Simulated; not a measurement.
# SiH4 (triplet): one geometry, many settings at distance Si1–H2 = 1.905 Å

Aim: run SiH4 (triplet) at one geometry under a spread of methods and options, and see what each costs and gives.

Computed with an electronic-structure code, Gaussian basis. Level: the settings change from run to run.

19 further runs of the same task are left out: 12 that didn't finish, 7 set aside as unsound or not needed.

## Step 1: What is computed

The geometry derives from a PBE0/def2-TZVP stationary point (not a proven minimum). One bond is set to the value named and the two fragments are kept rigid.

5 atoms, charge 0, spin multiplicity 3.

Atoms are counted from 1 here; the program's logs count them from 0.

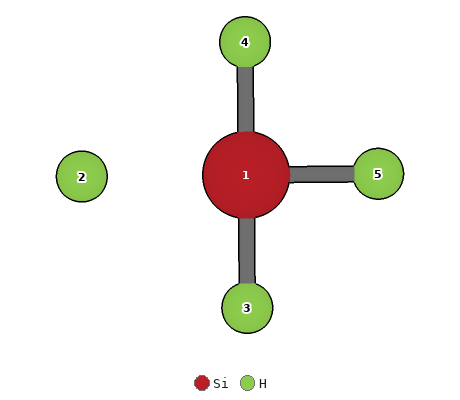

The structure; silicon red, hydrogen green; atoms are numbered from 1 in the order of the file.

## Step 2: BCCD(T) on ROHF/def2-mTZVP

File in.yaml:

```yaml
crystal:
  periodic: [false, false, false]
  atoms:
    - {symbol: Si, position_ang: [0.000089, -0.008366, -0.008308]}
    - {symbol: H, position_ang: [-0.014267, 1.343316, 1.333994]}
    - {symbol: H, position_ang: [-0.016408, -1.085998, 1.076679]}
    - {symbol: H, position_ang: [0.016586, 1.069266, -1.093295]}
    - {symbol: H, position_ang: [0.011614, -1.093473, -1.085884]}
basis:
  gaussian: {orbitals: def2-mTZVP}
magnetization: {spin_polarized: false, initial_magnetization: 2}
correlation: {method: bccd_t, electrons: outside_noble_gas}
scf: {lower_state_search: light}
```

Launch:

```bash
> dft run in.yaml --threads 1 --pin off --events-out ev --progress --plain --max-ram 2393MiB
```

The log of the run:

```text
Functional definition: HF
  name "HF"
  cite "Fock, Z. Phys. 61, 126 (1930) doi:10.1007/BF01340294"
  parent pbe
  exchange = exact_x
  correlation = 0
329 factors; integrals over basis functions are off by at most 7.6e-4 eV
mean field evaluation 1: about -7918.7377 eV, gradient 8.0e0 eV
mean field evaluation 2: about -7918.7386 eV, gradient 8.0e0 eV
mean field evaluation 4: about -7919.2765 eV, gradient 1.2e0 eV
mean field evaluation 8: about -7919.4482 eV, gradient 2.1e-1 eV
mean field evaluation 16: about -7919.2753 eV, gradient 1.2e0 eV
mean field evaluation 32: about -7915.6915 eV, gradient 2.2e-3 eV
mean field evaluation 64: about -7915.6919 eV, gradient 1.2e-1 eV
mean field -7919.44840133 eV, -291.0343607541 hartree, gradient 2.2e-6 eV, S^2 2.000000; 1 other end points of the search recorded, 0 dependent functions left out
determinant -7919.44840133 eV, -291.0343607541 hartree, with singles and doubles -7922.72765519 eV, -291.1548711106 hartree
determinant -7917.01575611 eV, -290.9449626912 hartree, with singles and doubles -7920.19992961 eV, -291.0619789087 hartree
5 core orbitals not correlated: weight in the atoms' cores, before any rotation towards them, 1.000 or more for the frozen orbitals, at most 0.000 for the correlated occupied ones
reference -7919.44840133 eV, -291.0343607541 hartree; 5, 3 occupied and 24, 26 virtual orbitals, 329 factors
second order -2.28014790 eV of doubles, -0.08032616 eV of singles
cycle   1  -3.29361029 eV  change   -1.3e-1 eV  update   3.0e-2
cycle   2  -3.28906270 eV  change    4.5e-3 eV  update   1.1e-2
cycle   3  -3.28574501 eV  change    3.3e-3 eV  update   6.0e-3
cycle   4  -3.28410396 eV  change    1.6e-3 eV  update   3.4e-3
cycle   5  -3.28415671 eV  change   -5.3e-5 eV  update   1.7e-3
cycle   6  -3.28484231 eV  change   -6.9e-4 eV  update   6.5e-4
cycle   7  -3.28538121 eV  change   -5.4e-4 eV  update   2.7e-4
cycle   8  -3.28550557 eV  change   -1.2e-4 eV  update   1.2e-4
cycle   9  -3.28551240 eV  change   -6.8e-6 eV  update   4.1e-5
cycle  10  -3.28551958 eV  change   -7.2e-6 eV  update   1.6e-5
cycle  11  -3.28552558 eV  change   -6.0e-6 eV  update   7.5e-6
perturbative correction -0.09594180 eV, -0.0035257960 hartree
Total energy: -7922.82986871 eV, -291.1586273880 hartree
```

Run time: 0.93 s. Hardware: 1 thread of Arm Neoverse V1, shared host.

From the report: correlation -3.3815 eV; largest double amplitude 0.07.

## Step 3: BCCD on UHF/6-31G

Changes to in.yaml since step 2:

```diff
@@ -9,5 +9,4 @@
 basis:
-  gaussian: {orbitals: def2-mTZVP}
-magnetization: {spin_polarized: false, initial_magnetization: 2}
-correlation: {method: bccd_t, electrons: outside_noble_gas}
-scf: {lower_state_search: light}
+  gaussian: {orbitals: 6-31G}
+magnetization: {spin_polarized: true, initial_magnetization: 2}
+correlation: {method: bccd, electrons: outside_noble_gas}
```

Same command.

The log of the run:

```text
Functional definition: HF
  name "HF"
  cite "Fock, Z. Phys. 61, 126 (1930) doi:10.1007/BF01340294"
  parent pbe
  exchange = exact_x
  correlation = 0
268 factors; integrals over basis functions are off by at most 2.1e-4 eV
mean field evaluation 1: about -7917.5991 eV, gradient 6.0e0 eV
mean field evaluation 2: about -7917.6016 eV, gradient 6.0e0 eV
mean field evaluation 4: about -7918.1557 eV, gradient 1.2e0 eV
mean field evaluation 8: about -7918.2413 eV, gradient 5.4e-2 eV
mean field evaluation 16: about -7918.0359 eV, gradient 2.3e0 eV
mean field evaluation 32: about -7915.3347 eV, gradient 4.2e-4 eV
mean field -7918.24131820 eV, -290.9900012672 hartree, gradient 1.8e-6 eV, S^2 2.033179; 1 other end points of the search recorded, 0 dependent functions left out
determinant -7918.24131820 eV, -290.9900012672 hartree, with singles and doubles -7920.63453043 eV, -291.0779501945 hartree
determinant -7915.33467864 eV, -290.8831842334 hartree, with singles and doubles -7917.45200806 eV, -290.9609946544 hartree
5 core orbitals not correlated: weight in the atoms' cores, before any rotation towards them, 1.000 or more for the frozen orbitals, at most 0.000 for the correlated occupied ones
reference -7918.24131820 eV, -290.9900012672 hartree; 5, 3 occupied and 11, 13 virtual orbitals, 268 factors
second order -1.55442059 eV of doubles, -0.00000000 eV of singles
cycle   1  -2.40020803 eV  change   -7.0e-3 eV  update   9.1e-3
cycle   2  -2.39581456 eV  change    4.4e-3 eV  update   4.3e-3
cycle   3  -2.39385472 eV  change    2.0e-3 eV  update   2.5e-3
cycle   4  -2.39409771 eV  change   -2.4e-4 eV  update   1.3e-3
cycle   5  -2.39481272 eV  change   -7.2e-4 eV  update   4.6e-4
cycle   6  -2.39515557 eV  change   -3.4e-4 eV  update   1.6e-4
cycle   7  -2.39531342 eV  change   -1.6e-4 eV  update   6.6e-5
cycle   8  -2.39535191 eV  change   -3.8e-5 eV  update   2.6e-5
cycle   9  -2.39535769 eV  change   -5.8e-6 eV  update   8.9e-6
Total energy: -7920.63667589 eV, -291.0780290387 hartree
```

Wall time 0.45 s (1 thread of Arm Neoverse V1, shared host).

From the report: ⟨S²⟩ of the determinant 2.033 (pure triplet: 2.00); correlation -2.3954 eV; largest double amplitude 0.08.

## Step 4: BCCD(T) on UHF/6-31G

Changes to in.yaml since step 3:

```diff
@@ -11,2 +11,3 @@
 magnetization: {spin_polarized: true, initial_magnetization: 2}
-correlation: {method: bccd, electrons: outside_noble_gas}
+hamiltonian: {pseudopotentials: {relativity: scalar}}
+correlation: {method: bccd_t, electrons: outside_noble_gas, diis_vectors: 1}
```

Same command.

The log of the run:

```text
Functional definition: HF
  name "HF"
  cite "Fock, Z. Phys. 61, 126 (1930) doi:10.1007/BF01340294"
  parent pbe
  exchange = exact_x
  correlation = 0
271 factors; integrals over basis functions are off by at most 2.1e-4 eV
mean field evaluation 1: about -7932.4188 eV, gradient 6.0e0 eV
mean field evaluation 2: about -7932.4213 eV, gradient 6.0e0 eV
mean field evaluation 4: about -7932.9759 eV, gradient 1.2e0 eV
mean field evaluation 8: about -7933.0619 eV, gradient 5.4e-2 eV
mean field evaluation 16: about -7932.8556 eV, gradient 2.3e0 eV
mean field evaluation 32: about -7930.1824 eV, gradient 4.0e-4 eV
mean field -7933.06184355 eV, -291.5346455279 hartree, gradient 1.8e-6 eV, S^2 2.033192; 1 other end points of the search recorded, 0 dependent functions left out
determinant -7933.06184355 eV, -291.5346455279 hartree, with singles and doubles -7935.45629202 eV, -291.6226398862 hartree
determinant -7930.18236007 eV, -291.4288264618 hartree, with singles and doubles -7932.29915813 eV, -291.5066173559 hartree
5 core orbitals not correlated: weight in the atoms' cores, before any rotation towards them, 1.000 or more for the frozen orbitals, at most 0.000 for the correlated occupied ones
reference -7933.06184355 eV, -291.5346455279 hartree; 5, 3 occupied and 11, 13 virtual orbitals, 271 factors
second order -1.55496941 eV of doubles, -0.00000000 eV of singles
cycle   1  -2.40144960 eV  change   -7.0e-3 eV  update   9.1e-3
cycle   2  -2.39704823 eV  change    4.4e-3 eV  update   4.3e-3
cycle   3  -2.39506738 eV  change    2.0e-3 eV  update   2.5e-3
cycle   4  -2.39506374 eV  change    3.6e-6 eV  update   1.3e-3
cycle   5  -2.39572418 eV  change   -6.6e-4 eV  update   6.8e-4
cycle   6  -2.39615169 eV  change   -4.3e-4 eV  update   2.4e-4
cycle   7  -2.39641396 eV  change   -2.6e-4 eV  update   1.1e-4
cycle   8  -2.39654515 eV  change   -1.3e-4 eV  update   6.0e-5
cycle   9  -2.39659574 eV  change   -5.1e-5 eV  update   3.5e-5
cycle  10  -2.39661536 eV  change   -2.0e-5 eV  update   2.4e-5
cycle  11  -2.39662052 eV  change   -5.2e-6 eV  update   1.7e-5
cycle  12  -2.39661644 eV  change    4.1e-6 eV  update   1.1e-5
cycle  13  -2.39661071 eV  change    5.7e-6 eV  update   7.4e-6
cycle  14  -2.39660582 eV  change    4.9e-6 eV  update   4.2e-6
cycle  15  -2.39660341 eV  change    2.4e-6 eV  update   2.3e-6
perturbative correction -0.04047413 eV, -0.0014873969 hartree
Total energy: -7935.49892109 eV, -291.6242064755 hartree
Relativity: scalar
```

Wall time 0.51 s (1 thread of Arm Neoverse V1, shared host).

From the report: ⟨S²⟩ of the determinant 2.033 (pure triplet: 2.00); correlation -2.4371 eV; largest double amplitude 0.08.

## Step 5: BCCD(T) on UHF/6-31G

Changes to in.yaml since step 4:

```diff
@@ -11,3 +11,3 @@
 magnetization: {spin_polarized: true, initial_magnetization: 2}
-hamiltonian: {pseudopotentials: {relativity: scalar}}
-correlation: {method: bccd_t, electrons: outside_noble_gas, diis_vectors: 1}
+correlation: {method: bccd_t, electrons: outside_noble_gas}
+scf: {lower_state_search: off}
```

Launched as before.

The log of the run:

```text
Functional definition: HF
  name "HF"
  cite "Fock, Z. Phys. 61, 126 (1930) doi:10.1007/BF01340294"
  parent pbe
  exchange = exact_x
  correlation = 0
these checks for a lower state are left out or cut short: stability, starts, cluster_reference, orbital_swaps, neighbouring_geometries, increment
268 factors; integrals over basis functions are off by at most 2.1e-4 eV
mean field evaluation 1: about -7917.5991 eV, gradient 6.0e0 eV
mean field evaluation 2: about -7917.6016 eV, gradient 6.0e0 eV
mean field evaluation 4: about -7918.1557 eV, gradient 1.2e0 eV
mean field evaluation 8: about -7918.2413 eV, gradient 5.4e-2 eV
mean field -7918.24131820 eV, -290.9900012672 hartree, gradient 1.8e-6 eV, S^2 2.033179; 0 other end points of the search recorded, 0 dependent functions left out
5 core orbitals not correlated: weight in the atoms' cores, before any rotation towards them, 1.000 or more for the frozen orbitals, at most 0.000 for the correlated occupied ones
reference -7918.24131820 eV, -290.9900012672 hartree; 5, 3 occupied and 11, 13 virtual orbitals, 268 factors
second order -1.55442059 eV of doubles, -0.00000000 eV of singles
cycle   1  -2.02830743 eV  change   -4.7e-1 eV  update   7.0e-2
cycle   2  -2.34406210 eV  change   -3.2e-1 eV  update   3.8e-2
cycle   3  -2.37616817 eV  change   -3.2e-2 eV  update   1.6e-2
cycle   4  -2.39861836 eV  change   -2.2e-2 eV  update   9.3e-3
cycle   5  -2.39386430 eV  change    4.8e-3 eV  update   4.7e-3
cycle   6  -2.39458600 eV  change   -7.2e-4 eV  update   2.3e-3
cycle   7  -2.39642310 eV  change   -1.8e-3 eV  update   7.2e-4
cycle   8  -2.39532992 eV  change    1.1e-3 eV  update   2.7e-4
cycle   9  -2.39524578 eV  change    8.4e-5 eV  update   1.0e-4
cycle  10  -2.39536171 eV  change   -1.2e-4 eV  update   3.6e-5
cycle  11  -2.39536678 eV  change   -5.1e-6 eV  update   1.5e-5
cycle  12  -2.39535923 eV  change    7.5e-6 eV  update   6.6e-6
cycle  13  -2.39535766 eV  change    1.6e-6 eV  update   2.0e-6
perturbative correction -0.04033468 eV, -0.0014822721 hartree
Total energy: -7920.67701054 eV, -291.0795113096 hartree
Checks for a lower state left out: stability, starts, cluster_reference, orbital_swaps, neighbouring_geometries, increment
```

It took 0.42 s on 1 thread of Arm Neoverse V1, shared host.

From the report: ⟨S²⟩ of the determinant 2.033 (pure triplet: 2.00); correlation -2.4357 eV; largest double amplitude 0.08.

## Step 6: MRCISD+Q(relaxed)(6,4)/6-31G

Changes to in.yaml since step 5:

```diff
@@ -10,4 +10,3 @@
   gaussian: {orbitals: 6-31G}
-magnetization: {spin_polarized: true, initial_magnetization: 2}
-correlation: {method: bccd_t, electrons: outside_noble_gas}
-scf: {lower_state_search: off}
+magnetization: {spin_polarized: false, initial_magnetization: 2}
+correlation: {method: fic_mrcisd_q_relaxed, electrons: valence, active_space: {window: {electrons: 6, orbitals: 4}, states: [{multiplicity: 3, weights: [0.5, 1, 1]}]}}
```

Same command.

The log of the run:

```text
Functional definition: HF
  name "HF"
  cite "Fock, Z. Phys. 61, 126 (1930) doi:10.1007/BF01340294"
  parent pbe
  exchange = exact_x
  correlation = 0
457 factors; integrals over basis functions are off by at most 9.8e-8 eV
mean field evaluation 1: about -7917.5265 eV, gradient 7.2e0 eV
mean field evaluation 2: about -7917.5284 eV, gradient 7.2e0 eV
mean field evaluation 4: about -7917.9563 eV, gradient 1.0e0 eV
mean field evaluation 8: about -7918.0892 eV, gradient 1.2e-1 eV
mean field -7918.08999061 eV, -290.9844400806 hartree, gradient 1.3e-6 eV, S^2 2.000000; 0 other end points of the search recorded, 0 dependent functions left out
reference -7918.08999061 eV, -290.9844400806 hartree; 10, 8 occupied and 11, 13 virtual orbitals, 457 factors
state -7917.69660743 eV, -290.9699835155 hartree
state -7913.60959914 eV, -290.8197887311 hartree
state -7913.01639579 eV, -290.7979889101 hartree
contracted CI cycle   1: correlation 0.00000000 eV, 0.0000000000 hartree, residual 1.01e1 eV
contracted CI cycle   2: correlation -2.61640426 eV, -0.0961510831 hartree, residual 2.33e0 eV
contracted CI cycle   3: correlation -2.77113659 eV, -0.1018373914 hartree, residual 6.29e-1 eV
contracted CI cycle   4: correlation -2.78100307 eV, -0.1021999778 hartree, residual 1.73e-1 eV
contracted CI cycle   5: correlation -2.78186039 eV, -0.1022314837 hartree, residual 5.41e-2 eV
contracted CI cycle   6: correlation -2.78194521 eV, -0.1022346007 hartree, residual 1.40e-2 eV
contracted CI cycle   7: correlation -2.78195041 eV, -0.1022347920 hartree, residual 4.28e-3 eV
contracted CI cycle   8: correlation -2.78195110 eV, -0.1022348174 hartree, residual 1.63e-3 eV
contracted CI cycle   9: correlation -2.78195119 eV, -0.1022348206 hartree, residual 5.98e-4 eV
state -7917.69660743 eV, -290.9699835155 hartree; corrected -7920.76904702 eV, -291.0828935879 hartree
contracted CI cycle   1: correlation 0.00000000 eV, 0.0000000000 hartree, residual 1.01e1 eV
contracted CI cycle   2: correlation -2.97093724 eV, -0.1091799298 hartree, residual 2.73e0 eV
contracted CI cycle   3: correlation -3.24811159 eV, -0.1193658994 hartree, residual 1.18e0 eV
contracted CI cycle   4: correlation -3.29131894 eV, -0.1209537400 hartree, residual 5.17e-1 eV
contracted CI cycle   5: correlation -3.28022197 eV, -0.1205459340 hartree, residual 6.82e-1 eV
contracted CI cycle   6: correlation -3.29391122 eV, -0.1210490045 hartree, residual 3.63e-1 eV
contracted CI cycle   7: correlation -3.29925670 eV, -0.1212454475 hartree, residual 1.62e-1 eV
contracted CI cycle   8: correlation -3.30016703 eV, -0.1212789015 hartree, residual 7.90e-2 eV
contracted CI cycle   9: correlation -3.30039835 eV, -0.1212874023 hartree, residual 3.75e-2 eV
contracted CI cycle  10: correlation -3.30028920 eV, -0.1212833910 hartree, residual 5.39e-2 eV
contracted CI cycle  11: correlation -3.30033941 eV, -0.1212852363 hartree, residual 1.71e-2 eV
contracted CI cycle  12: correlation -3.30034718 eV, -0.1212855217 hartree, residual 5.55e-3 eV
contracted CI cycle  13: correlation -3.30034798 eV, -0.1212855512 hartree, residual 2.02e-3 eV
contracted CI cycle  14: correlation -3.30034750 eV, -0.1212855336 hartree, residual 9.30e-3 eV
contracted CI cycle  15: correlation -3.30034806 eV, -0.1212855540 hartree, residual 1.84e-3 eV
contracted CI cycle  16: correlation -3.30034811 eV, -0.1212855559 hartree, residual 4.05e-4 eV
contracted CI cycle  17: correlation -3.30034811 eV, -0.1212855561 hartree, residual 1.40e-4 eV
contracted CI cycle  18: correlation -3.30034811 eV, -0.1212855561 hartree, residual 4.92e-5 eV
state -7913.60959914 eV, -290.8197887311 hartree; corrected -7917.70609838 eV, -290.9703323017 hartree
contracted CI cycle   1: correlation -0.00000000 eV, -0.0000000000 hartree, residual 8.97e0 eV
contracted CI cycle   2: correlation -2.23526355 eV, -0.0821444203 hartree, residual 1.98e0 eV
contracted CI cycle   3: correlation -2.36863382 eV, -0.0870456875 hartree, residual 6.94e-1 eV
contracted CI cycle   4: correlation -2.39277275 eV, -0.0879327766 hartree, residual 4.59e-1 eV
contracted CI cycle   5: correlation -2.41523444 eV, -0.0887582284 hartree, residual 5.34e-1 eV
contracted CI cycle   6: correlation -2.44732513 eV, -0.0899375397 hartree, residual 5.91e-1 eV
contracted CI cycle   7: correlation -2.46321192 eV, -0.0905213683 hartree, residual 3.33e-1 eV
contracted CI cycle   8: correlation -2.46675040 eV, -0.0906514052 hartree, residual 1.40e-1 eV
contracted CI cycle   9: correlation -2.46738789 eV, -0.0906748324 hartree, residual 4.59e-2 eV
contracted CI cycle  10: correlation -2.46747907 eV, -0.0906781832 hartree, residual 2.09e-2 eV
contracted CI cycle  11: correlation -2.46749372 eV, -0.0906787217 hartree, residual 8.78e-3 eV
contracted CI cycle  12: correlation -2.46749610 eV, -0.0906788091 hartree, residual 3.57e-3 eV
contracted CI cycle  13: correlation -2.46749681 eV, -0.0906788352 hartree, residual 3.29e-3 eV
contracted CI cycle  14: correlation -2.46749753 eV, -0.0906788617 hartree, residual 3.07e-3 eV
contracted CI cycle  15: correlation -2.46749799 eV, -0.0906788787 hartree, residual 1.94e-3 eV
contracted CI cycle  16: correlation -2.46749815 eV, -0.0906788844 hartree, residual 9.58e-4 eV
contracted CI cycle  17: correlation -2.46749818 eV, -0.0906788854 hartree, residual 3.37e-4 eV
contracted CI cycle  18: correlation -2.46749818 eV, -0.0906788856 hartree, residual 1.03e-4 eV
contracted CI cycle  19: correlation -2.46749818 eV, -0.0906788856 hartree, residual 3.19e-5 eV
state -7913.01639579 eV, -290.7979889101 hartree; corrected -7916.50216715 eV, -290.9260886447 hartree
Total energy: -7917.83711562 eV, -290.9751470961 hartree
```

It took 0.78 s on 1 thread of Arm Neoverse V1, shared host.

From the report: 6 determinants; active occupations (of the averaged states) 2.00, 1.40, 1.40, 1.20.

## Step 7: HF/6-31G

Changes to in.yaml since step 6:

```diff
@@ -10,3 +10,4 @@
   gaussian: {orbitals: 6-31G}
-magnetization: {spin_polarized: false, initial_magnetization: 2}
-correlation: {method: fic_mrcisd_q_relaxed, electrons: valence, active_space: {window: {electrons: 6, orbitals: 4}, states: [{multiplicity: 3, weights: [0.5, 1, 1]}]}}
+magnetization: {spin_polarized: true, initial_magnetization: 2}
+hamiltonian: {xc: hf}
+output: {forces: true, orbitals: {seedname: orbitals}}
```

Same command.

The log of the run:

```text
Functional definition: HF
  name "HF"
  cite "Fock, Z. Phys. 61, 126 (1930) doi:10.1007/BF01340294"
  parent pbe
  exchange = exact_x
  correlation = 0
268 factors; integrals over basis functions are off by at most 2.1e-4 eV
mean field evaluation 1: about -7917.5991 eV, gradient 6.0e0 eV
mean field evaluation 2: about -7917.6016 eV, gradient 6.0e0 eV
mean field evaluation 4: about -7918.1557 eV, gradient 1.2e0 eV
mean field evaluation 8: about -7918.2413 eV, gradient 5.4e-2 eV
mean field -7918.24131820 eV, -290.9900012672 hartree, gradient 3.1e-5 eV, S^2 2.033179; 0 other end points of the search recorded, 0 dependent functions left out
the calculation of the forces begins
reference -7918.24131820 eV, -290.9900012672 hartree; 10, 8 occupied and 11, 13 virtual orbitals, 268 factors
Total energy: -7918.24131820 eV, -290.9900012672 hartree
Atom 0 at     0.000089    -0.008366    -0.008308 Å, force     0.013259    -1.248418    -1.239754 eV/Å
Atom 1 at    -0.014267     1.343316     1.333994 Å, force     0.002585    -0.243370    -0.241681 eV/Å
Atom 2 at    -0.016408    -1.085998     1.076679 Å, force    -0.002169     1.159611     0.368974 eV/Å
Atom 3 at     0.016586     1.069266    -1.093295 Å, force    -0.014151     0.376977     1.156950 eV/Å
Atom 4 at     0.011614    -1.093473    -1.085884 Å, force     0.000476    -0.044800    -0.044490 eV/Å
Dipole moment:    -0.001653     0.155667     0.154587 e Å
```

It took 0.18 s on 1 thread of Arm Neoverse V1, shared host.

From the report: ⟨S²⟩ of the determinant 2.033 (pure triplet: 2.00).

## Step 8: HF/def2-mTZVP

Changes to in.yaml since step 7:

```diff
@@ -9,5 +9,6 @@
 basis:
-  gaussian: {orbitals: 6-31G}
+  gaussian: {orbitals: def2-mTZVP}
 magnetization: {spin_polarized: true, initial_magnetization: 2}
 hamiltonian: {xc: hf}
-output: {forces: true, orbitals: {seedname: orbitals}}
+scf: {lower_state_search: off}
+output: {orbitals: {seedname: orbitals}}
```

The command is unchanged.

The log of the run:

```text
Functional definition: HF
  name "HF"
  cite "Fock, Z. Phys. 61, 126 (1930) doi:10.1007/BF01340294"
  parent pbe
  exchange = exact_x
  correlation = 0
these checks for a lower state are left out or cut short: stability, starts, cluster_reference, orbital_swaps, neighbouring_geometries, increment
329 factors; integrals over basis functions are off by at most 7.6e-4 eV
mean field evaluation 1: about -7918.8136 eV, gradient 6.7e0 eV
mean field evaluation 2: about -7918.8145 eV, gradient 6.7e0 eV
mean field evaluation 4: about -7919.4791 eV, gradient 1.3e0 eV
mean field evaluation 8: about -7919.5939 eV, gradient 9.2e-2 eV
mean field -7919.59422910 eV, -291.0397198256 hartree, gradient 3.6e-6 eV, S^2 2.027550; 0 other end points of the search recorded, 0 dependent functions left out
reference -7919.59422910 eV, -291.0397198256 hartree; 10, 8 occupied and 24, 26 virtual orbitals, 329 factors
Total energy: -7919.59422910 eV, -291.0397198256 hartree
Checks for a lower state left out: stability, starts, cluster_reference, orbital_swaps, neighbouring_geometries, increment
```

It took 0.12 s on 1 thread of Arm Neoverse V1, shared host.

From the report: ⟨S²⟩ of the determinant 2.028 (pure triplet: 2.00).

(Continued in part 2 of 2.)
